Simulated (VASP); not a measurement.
# A VASP study of SnAs (r2SCAN + rVV10): structure first, properties next

How well does r2SCAN + rVV10 reproduce what experiment finds for SnAs? The cell is relaxed first, and properties follow on it. The steps: first try, relaxing cell and atoms (r2SCAN + rVV10), second relaxation, single point with fields (r2SCAN + rVV10), band structure (r2SCAN + rVV10), density of states (r2SCAN + rVV10), vibrations at Γ (r2SCAN + rVV10), band structure (r2SCAN + rVV10 + SOC), a single point (r2SCAN + rVV10), changed input and relaxing the atoms (r2SCAN + rVV10), changed input. Left out of this account: 1 further run (core levels: core levels are not valid at this level). The start is a cell from a database of measured crystal structures.

Method: r2SCAN with rVV10; plane waves and PAW (Sn_d, As), in the first sound run; inputs show where later runs differ, in VASP 6.6.1.

**What experiment says.**

For SnAs, NaCl-type (earlier literature sample), “Electronic Band Structure and Superconducting Properties of SnAs” (2019, arxiv:1910.07426) quotes earlier work: lattice constant a (cubic lattice parameter, earlier experiment) 5.72513 ± 4e-05 Å [literature value quoted from Ref. 14].

Most raw output is cut from this account.

The database entry behind the starting cell differs from later determinations by our own check (an axis about 0.7 % short against later determinations), so it need not match the best structure at ambient conditions.

### 1. The structure

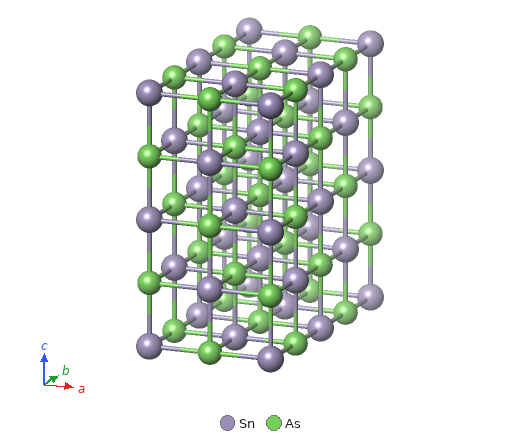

The cell as given, slightly off an axis (tin purple, arsenic green). 1×2×2 cells are drawn. This picture shows the conventional cell, with its axes. Some periodic images of atoms are drawn too.

### 2. First try

This run is made with a changed input; what comes of it follows.

INCAR

```
SYSTEM = SnAs
PREC = Accurate
ENCUT = 120
EDIFF = 1E-06
NELM = 90
ISMEAR = 0
SIGMA = 0.05
LREAL = .FALSE.
ALGO = Normal
METAGGA = R2SCAN
LUSE_VDW = .TRUE.
IVDW_NL = 2
BPARAM = 11.95
CPARAM = 0.0093
LASPH = .TRUE.
NBANDS = 15
LORBIT = 11
LWAVE = .FALSE.
LCHARG = .FALSE.
KPAR = 2
IBRION = 2
NSW = 30
ISIF = 3
EDIFFG = -0.01
```

POSCAR

```
SnAs
1.0
    0.0000000000      2.8405000000      2.8405000000
    2.8405000000      0.0000000000      2.8405000000
    2.8405000000      2.8405000000      0.0000000000
Sn As
1 1
Direct
    0.0000000000      0.0000000000      0.0000000000
    0.5000000000      0.5000000000      0.5000000000
```

KPOINTS

```
Automatic mesh
0
Gamma
6 6 6
0 0 0
```

PAW data sets: Sn_d and As (PBE family, release 64).

The run is started by

```console
> mpirun -np 2 vasp_std
```

Elapsed: 15 s, on 2 MPI ranks of AMD EPYC 7R43, shared host.

The run ended with an error.

VASP's message: “Orbital orthonormalization failed in the inversion of matrix LAPACK: Routine ZPOTRF failed! kpoint: 1 spin: 1”. No number of this run is used.

The fault in the input: cutoff far too low (ENCUT = 120). Raise ENCUT to at least the largest default of the data sets.

### 3. Relaxing cell and atoms (r2SCAN + rVV10)

Properties are meant for the cell that this level of theory prefers, so cell and atoms are relaxed first (ISIF = 3) until forces and stress are small; EDIFFG sets the threshold.

Changes to INCAR since step 2:

```diff
@@ -2,5 +2,5 @@
 PREC = Accurate
-ENCUT = 120
+ENCUT = 400
 EDIFF = 1E-06
-NELM = 90
+NELM = 100
 ISMEAR = 0
@@ -21,3 +21,3 @@
 IBRION = 2
-NSW = 30
+NSW = 60
 ISIF = 3
```

POSCAR is that of step 2.

KPOINTS is that of step 2.

The run is started by

```console
> mpirun -np 2 vasp_std
```

Wall time 2.3 min (2 MPI ranks); peak memory 0.46 GiB; 4.6 min of CPU time.

This run has no spin polarisation. Its electron count is odd, so without a moment it is a metal by construction. The k-mesh is coarse for a metal. The PAW data sets were made with PBE, which is usual practice but a small mismatch for other functionals. The run keeps the 48 symmetry operations of its start, so it cannot find a distortion of lower symmetry.

Step by step:

```csv
step,energy less that of the first step (eV),largest force (eV/Å),pressure (GPa),volume (Å³)
1,0.0000,0.0000,1.74,45.84
2,-0.0029,0.0000,-1.06,47.51
3,-0.0052,0.0000,0.01,46.82
```

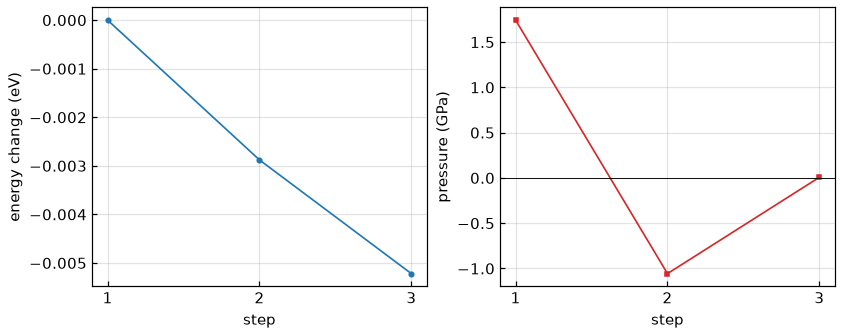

Energy and pressure along the relaxation.

```
conventional cell, symmetrised  before  after  change
                         a (Å)   5.681  5.721  +0.7 %
                         b (Å)   5.681  5.721  +0.7 %
                         c (Å)   5.681  5.721  +0.7 %
              volume (Å³/atom)   22.92  23.41  +2.1 %
```

Final coordinates:

```cif
data_structure
_symmetry_space_group_name_H-M 'P 1'
_symmetry_Int_Tables_number 1
_cell_length_a 4.0456
_cell_length_b 4.0456
_cell_length_c 4.0456
_cell_angle_alpha 60.000
_cell_angle_beta 60.000
_cell_angle_gamma 60.000
_cell_volume 46.82
loop_
_atom_site_label
_atom_site_type_symbol
_atom_site_fract_x
_atom_site_fract_y
_atom_site_fract_z
_atom_site_occupancy
Sn1 Sn 0.00000 0.00000 0.00000 1
As2 As 0.50000 0.50000 0.50000 1
```

This step gave:

* electrons: 19
* bands: 15
* irreducible k-points: 16
* symmetry operations: 48
* free energy (TOTEN): -39.07 eV
* energy at zero smearing: -39.07 eV
* Fermi energy: 6.7 eV
* pressure: 0.006894 GPa
* metallic: yes
* SCF cycles over all ionic steps: 30

It ends with forces that vanish by symmetry and a pressure of 0.01 GPa. The volume lies +2.1 % from that of the database's start.

### 4. Second relaxation

A relaxation keeps the plane waves of the cell it began with, so it is repeated from the new cell, on a basis made for it.

INCAR is that of step 3.

POSCAR

```
SnAs
1.0
    0.0000000000      2.8606905512      2.8606905512
    2.8606905512      0.0000000000      2.8606905512
    2.8606905512      2.8606905512      0.0000000000
Sn As
1 1
Direct
    0.0000000000      0.0000000000      0.0000000000
    0.5000000000      0.5000000000      0.5000000000
```

KPOINTS is that of step 3.

The run is started by

```console
> mpirun -np 2 vasp_std
```

It took 48 s on 2 MPI ranks; peak memory 0.44 GiB.

Little changed from the start: no atom moved by 0.005 Å and no cell edge by 0.1 %.

This step gave:

* Fermi energy: 6.700 eV
* pressure: 0.04543 GPa
* SCF cycles over all ionic steps: 12

It ends with forces that vanish by symmetry and a pressure of 0.05 GPa. The volume moved by under 0.01 %: the run met its threshold at the first step.

### 5. Single point with fields (r2SCAN + rVV10)

The relaxed cell gets a fresh self-consistent run, on a basis set for its own volume, to fix the density and to check the remaining stress.

Changes to INCAR since step 4:

```diff
@@ -18,7 +18,5 @@
 LWAVE = .FALSE.
-LCHARG = .FALSE.
-KPAR = 2
-IBRION = 2
-NSW = 60
-ISIF = 3
-EDIFFG = -0.01
+LCHARG = .TRUE.
+ISIF = 2
+LELF = .TRUE.
+LVHAR = .TRUE.
```

POSCAR is that of step 4.

KPOINTS is that of step 4.

The run is started by

```console
> mpirun -np 2 vasp_std
```

It took 39 s on 2 MPI ranks; peak memory 0.33 GiB.

Numbers from this step:

```
SCF cycles : 12
bands      : 16
pressure   : 0.04514 GPa
```

Valence electrons inside each PAW sphere by angular momentum. Sphere charges, by row:

```csv
atom,s (e),p (e),d (e),tot (e)
Sn1,1.196,0.973,10.02,12.19
As2,1.251,1.491,0.036,2.778
```

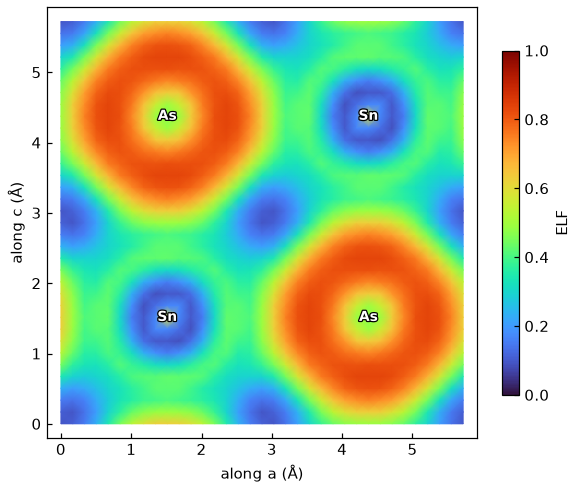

ELF in the ac plane of the conventional cell at fractional y = 0.000, with atoms of Sn and As within 0.2 Å of it. It is the smooth field of the valence electrons, not physical close to the nuclei. The map starts off the cell's origin, so that atoms lie inside it.

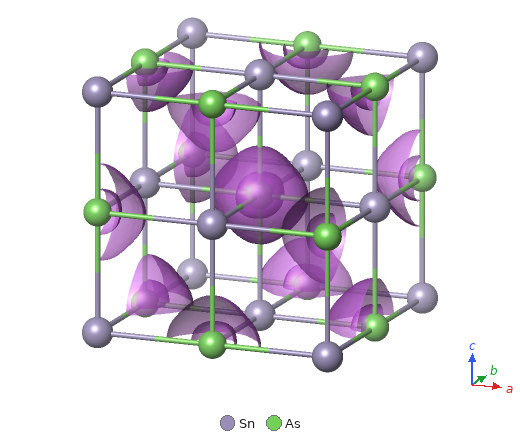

Surface of ELF = 0.76.

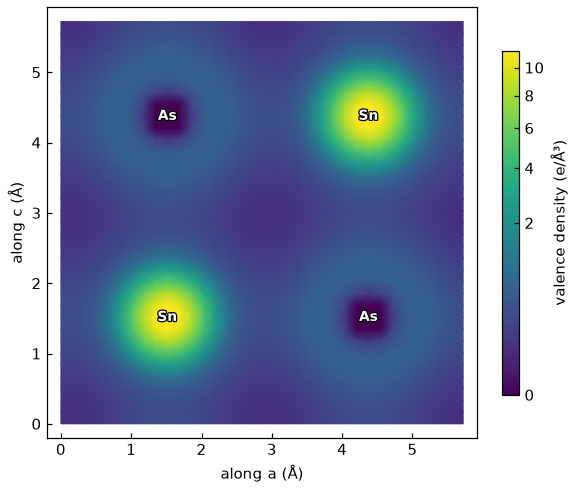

Valence density in the ac plane of the conventional cell at fractional y = 0.000, with atoms of Sn and As within 0.2 Å of it. It is the smooth field of the valence electrons, not physical close to the nuclei. The map starts off the cell's origin, so that atoms lie inside it. The colour scale is stretched toward low values.

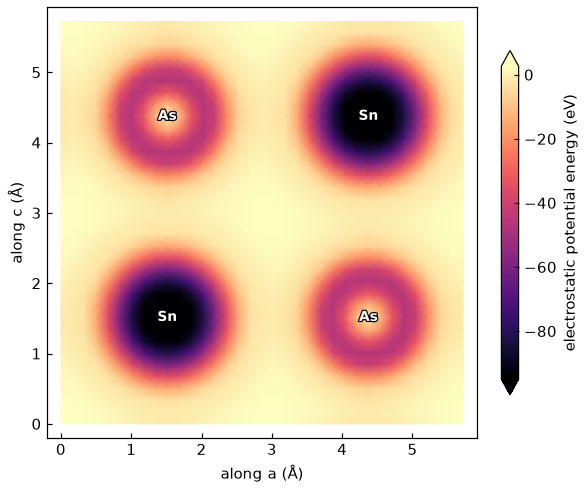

Electrostatic potential energy in the ac plane of the conventional cell at fractional y = 0.000, with atoms of Sn and As within 0.2 Å of it. With pseudopotentials it is smooth inside the atoms' cores, unlike the true potential. The map starts off the cell's origin, so that atoms lie inside it.

In this run the pressure is 0.05 GPa, small enough to go on.

### 6. Band structure (r2SCAN + rVV10)

The mesh alone shows little of the dispersion and can miss band extrema, so KPOINTS_OPT adds a path through the symmetry points after the self-consistent cycle.

Changes to INCAR since step 5:

```diff
@@ -15,8 +15,6 @@
 LASPH = .TRUE.
-NBANDS = 15
+NBANDS = 21
 LORBIT = 11
 LWAVE = .FALSE.
-LCHARG = .TRUE.
-ISIF = 2
-LELF = .TRUE.
-LVHAR = .TRUE.
+LCHARG = .FALSE.
+KPAR = 2
```

POSCAR is that of step 5.

KPOINTS is that of step 5.

KPOINTS_OPT

```
Line mode
16
Line-mode
Reciprocal
  0.00000000   0.00000000   0.00000000 GAMMA
  0.50000000   0.00000000   0.50000000 X

  0.50000000   0.00000000   0.50000000 X
  0.50000000   0.25000000   0.75000000 W

  0.50000000   0.25000000   0.75000000 W
  0.37500000   0.37500000   0.75000000 K

  0.37500000   0.37500000   0.75000000 K
  0.00000000   0.00000000   0.00000000 GAMMA

  0.00000000   0.00000000   0.00000000 GAMMA
  0.50000000   0.50000000   0.50000000 L

  0.50000000   0.50000000   0.50000000 L
  0.62500000   0.25000000   0.62500000 U

  0.62500000   0.25000000   0.62500000 U
  0.50000000   0.25000000   0.75000000 W

  0.50000000   0.25000000   0.75000000 W
  0.50000000   0.50000000   0.50000000 L

  0.50000000   0.50000000   0.50000000 L
  0.37500000   0.37500000   0.75000000 K

  0.62500000   0.25000000   0.62500000 U
  0.50000000   0.00000000   0.50000000 X
```

The run is started by

```console
> mpirun -np 2 vasp_std
```

The job ended after 3.4 min (2 MPI ranks; peak memory 0.44 GiB).

Spin-orbit coupling is off here; with elements this heavy it splits and shifts levels by tenths of an eV or more.

Numbers from this step:

| Item | Value |
| --- | --- |
| bands | 21 |
| pressure | 0.05038 GPa |

Electronic bands along the path, in eV, zero at the Fermi level; # counts the bands kept:

```
    point     #1     #2     #3     #4    #5    #6    #7     #8
        Γ  -2.16  -1.00  -1.00  -1.00  6.09  6.09  6.09   6.66
        X  -5.84  -5.35  -3.27  -3.27  3.31  8.28  8.28   9.96
        W  -7.03  -4.82  -4.82   1.19  2.64  6.66  6.66   9.67
        K  -7.18  -5.30  -2.60  -1.55  5.15  5.55  6.89   8.52
        Γ  -2.16  -1.00  -1.00  -1.00  6.09  6.09  6.09   6.66
        L  -8.56  -0.49  -0.49   1.44  1.72  1.72  2.95  10.80
        U  -7.18  -5.30  -2.60  -1.55  5.15  5.55  6.89   8.52
        W  -7.03  -4.82  -4.82   1.19  2.64  6.66  6.66   9.67
        L  -8.56  -0.49  -0.49   1.44  1.72  1.72  2.95  10.80
        K  -7.18  -5.30  -2.60  -1.55  5.15  5.55  6.89   8.52
jump to U  -7.18  -5.30  -2.60  -1.55  5.15  5.55  6.89   8.52
        X  -5.84  -5.35  -3.27  -3.27  3.31  8.28  8.28   9.96
```

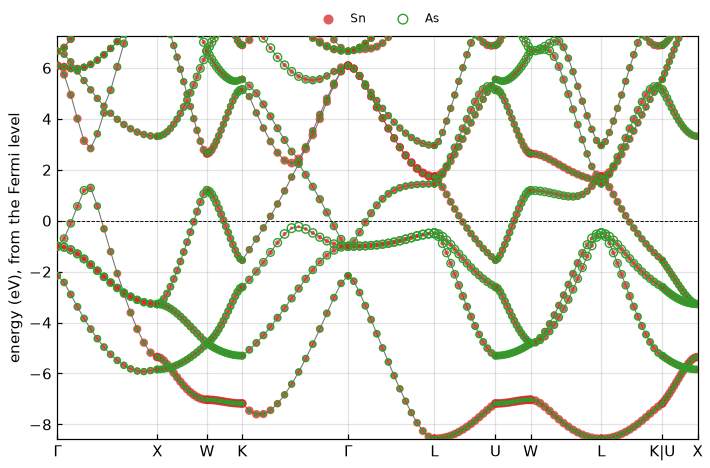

Electronic bands along the path; dots are coloured as in the legend, and their area grows with the weight.

There is no gap at this level.

### 7. Density of states (r2SCAN + rVV10)

A density of states needs more k-points than a total energy; ISMEAR = -5 takes tetrahedra, and LORBIT projects the states on the PAW spheres. The mesh is finer than in the run before.

Changes to INCAR since step 6:

```diff
@@ -5,3 +5,3 @@
 NELM = 100
-ISMEAR = 0
+ISMEAR = -5
 SIGMA = 0.05
@@ -20 +20,2 @@
 KPAR = 2
+NEDOS = 2001
```

POSCAR is that of step 6.

KPOINTS

```
Automatic mesh
0
Gamma
9 9 9
0 0 0
```

The run is started by

```console
> mpirun -np 2 vasp_std
```

Wall time 96 s (2 MPI ranks); peak memory 0.47 GiB; 3.2 min of CPU time.

With tetrahedra the forces and stress of a metal are not exact derivatives of the energy.

This step gave:

```yaml
scf_cycles: 14
irreducible_k_points: 35
free_energy_toten: -39.11 eV
fermi_energy: 7.027 eV
pressure: 0.3132 GPa
dos_at_the_fermi_level: 0.7958 states/eV/cell
```

The density of states has structure finer than the step of the table below, so its rows give means over 1 eV, whole bins alone (the curve runs from -12.0 to 8.00 eV). Peaks (eV: height): total -11.1: 2.09, 5.1: 1.67, 6.9: 1.72, 7.7: 2.17; As p -1.3: 0.446, 0.3: 0.276, 5.1: 0.301, 6.9: 0.315; Sn p -3.5: 0.256, 2.5: 0.604, 5.1: 0.313, 7.7: 0.462; Sn s -8.7: 0.165, -7.9: 0.569, -7.5: 0.575, 0.4: 0.178; As s -11.1: 1.21, -10.9: 0.821.

States under -12.0 eV and over 8.0 eV are left out. Table of density of states by energy, zero at the Fermi level; means over each step; values in states/eV/cell:

```csv
energy (eV),total,As p,Sn p,Sn s,As s,Sn d
-11,0.798,0.00180,0.0259,0.0241,0.451,0.0129
-10,0,0,0,0,0,0
-9,0.0664,0.00658,5.5e-4,0.0298,0.00169,3.1e-4
-8,0.840,0.0756,0.0115,0.383,0.0378,0.00374
-7,0.697,0.0610,0.0165,0.291,0.0706,0.00392
-6,0.352,0.0405,0.0235,0.103,0.0478,0.00220
-5,0.601,0.113,0.103,0.0510,0.0241,0.00464
-4,0.878,0.200,0.166,0.0317,0.0163,0.0105
-3,1.19,0.311,0.218,0.0291,0.0132,0.0199
-2,1.17,0.346,0.182,0.0373,0.0152,0.0288
-1,0.914,0.279,0.122,0.0565,0.0137,0.0277
0,0.875,0.190,0.145,0.120,0.0225,0.0242
1,0.438,0.0789,0.0800,0.0609,0.0280,0.00963
2,0.735,0.0597,0.289,0.00811,0.0298,0.0121
3,1.09,0.126,0.337,0.0292,0.0492,0.0337
4,1.24,0.179,0.242,0.0488,0.0314,0.0644
5,1.32,0.244,0.255,0.0467,0.0188,0.0567
6,1.09,0.202,0.215,0.0267,0.0109,0.0540
7,1.31,0.212,0.283,0.0207,0.0140,0.0812
```

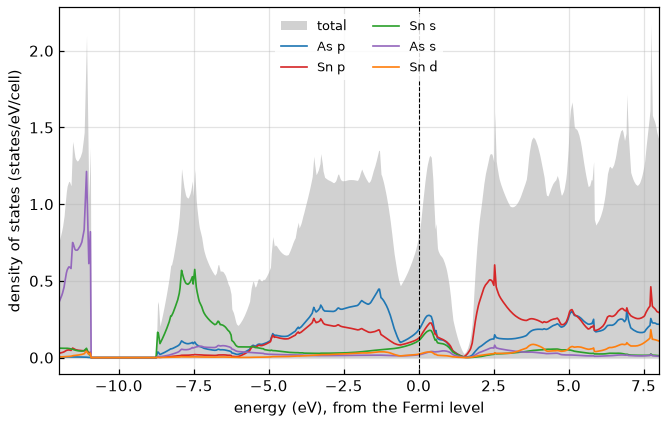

Density of states, plotted against energy.

The finer mesh and the other smearing move the Fermi level by +0.33 eV from the 6×6×6 run, one measure of the sampling error in the zero of the bands above. Of the states within 0.3 eV of the Fermi level, the largest shares in the PAW spheres are As p 22 %, Sn p 16 % and Sn s 14 %. The rest lies in smaller channels or between the spheres.

### 8. Vibrations at Γ (r2SCAN + rVV10)

Zone-centre modes test whether the atoms sit at a minimum within this cell. IBRION = 6 takes the force constants from differences of forces between displaced cells, so the forces must be tight.

INCAR

```
SYSTEM = SnAs
PREC = Accurate
ENCUT = 400
EDIFF = 1E-08
NELM = 100
ISMEAR = 1
SIGMA = 0.2
LREAL = .FALSE.
ALGO = Normal
METAGGA = R2SCAN
LUSE_VDW = .TRUE.
IVDW_NL = 2
BPARAM = 11.95
CPARAM = 0.0093
LASPH = .TRUE.
NBANDS = 15
LORBIT = 11
LWAVE = .FALSE.
LCHARG = .FALSE.
KPAR = 2
IBRION = 6
NFREE = 2
POTIM = 0.015
ISIF = 2
NSW = 1
```

POSCAR is that of step 7.

KPOINTS

```
Automatic mesh
0
Gamma
12 12 12
0 0 0
```

The run is started by

```console
> mpirun -np 2 vasp_std
```

Elapsed: 14 min, on 2 MPI ranks; peak memory 0.67 GiB; 28 min of CPU time.

The last energy, forces, stress and levels in OUTCAR belong to the last displaced cell, not to the cell of POSCAR.

This step gave:

```yaml
bands: 15
irreducible_k_points: 72
pressure_of_the_cell: 0.2727 GPa
largest_force_of_the_cell: 0 eV/Å
```

The modes at Γ (shares of kinetic energy by element, %):

| mode | frequency (cm⁻¹) | symmetry | Sn % | As % |
| --- | --- | --- | --- | --- |
| 1 | -0.8 | acoustic | 60 | 40 |
| 2 | -0.8 | acoustic | 60 | 40 |
| 3 | -0.8 | acoustic | 60 | 40 |
| 4 | 90.1 | T1u | 40 | 60 |
| 5 | 90.1 | T1u | 40 | 60 |
| 6 | 90.1 | T1u | 40 | 60 |

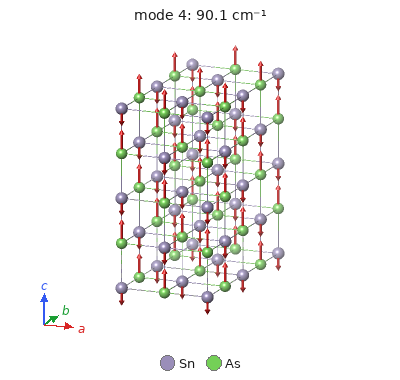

Displacement patterns of mode 4 at Γ; arrows are exaggerated. 1×2×2 conventional cells are drawn. Some periodic images of atoms are drawn too.

The three acoustic modes lie within 0.8 cm⁻¹ of zero, and all others are real. By the characters of their eigenvectors the optical modes sort into (cm⁻¹) infrared active: T1u 90.

### 9. Band structure (r2SCAN + rVV10 + SOC)

This step: r2SCAN with rVV10, spin-orbit coupling; plane waves and PAW (Sn_d, As) (VASP 6.6.1).

The mesh alone shows little of the dispersion and can miss band extrema, so KPOINTS_OPT adds a path through the symmetry points after the self-consistent cycle. Spin-orbit coupling needs spinors and the noncollinear program, where each band holds one electron.

INCAR

```
SYSTEM = SnAs
PREC = Accurate
ENCUT = 400
EDIFF = 1E-06
NELM = 100
ISMEAR = 0
SIGMA = 0.05
LREAL = .FALSE.
ALGO = Normal
METAGGA = R2SCAN
LUSE_VDW = .TRUE.
IVDW_NL = 2
BPARAM = 11.95
CPARAM = 0.0093
LASPH = .TRUE.
LNONCOLLINEAR = .TRUE.
MAGMOM = 0 0 0 0 0 0
NBANDS = 30
GGA_COMPAT = .FALSE.
LSORBIT = .TRUE.
LORBIT = 11
LWAVE = .FALSE.
LCHARG = .FALSE.
KPAR = 2
```

POSCAR is that of step 8.

KPOINTS

```
Automatic mesh
0
Gamma
5 5 5
0 0 0
```

KPOINTS_OPT is that of step 6.

The run is started by

```console
> mpirun -np 2 vasp_ncl
```

Elapsed: 17 min, on 2 MPI ranks; peak memory 0.71 GiB; 34 min of CPU time.

This step gave:

```
SCF cycles              : 13
bands                   : 30
irreducible k-points    : 10
free energy (TOTEN)     : -39.12 eV
energy at zero smearing : -39.12 eV
Fermi energy            : 6.653 eV
pressure                : -0.03331 GPa
```

(Part 1 of 2 ends here.)

[Lines on the potential files, build, host, timing and source positions are cut from VASP's logs without a mark.]

[Logs are printed without paths, hosts, clocks, repeated set-up lines and the standing remarks that a program may print on its own settings, such as how far it seeks lower states.]

[Hosts, paths, dates, database ids (printed as entryN), source tags and the programs' standing remarks are cut or masked in the printed files.]

[A measured line is paired with the nearest computed mode of its activity, which favours agreement.]

[In band tables of VASP the shares of atoms and orbitals are scaled to a sum of 1 inside the atoms' spheres.]
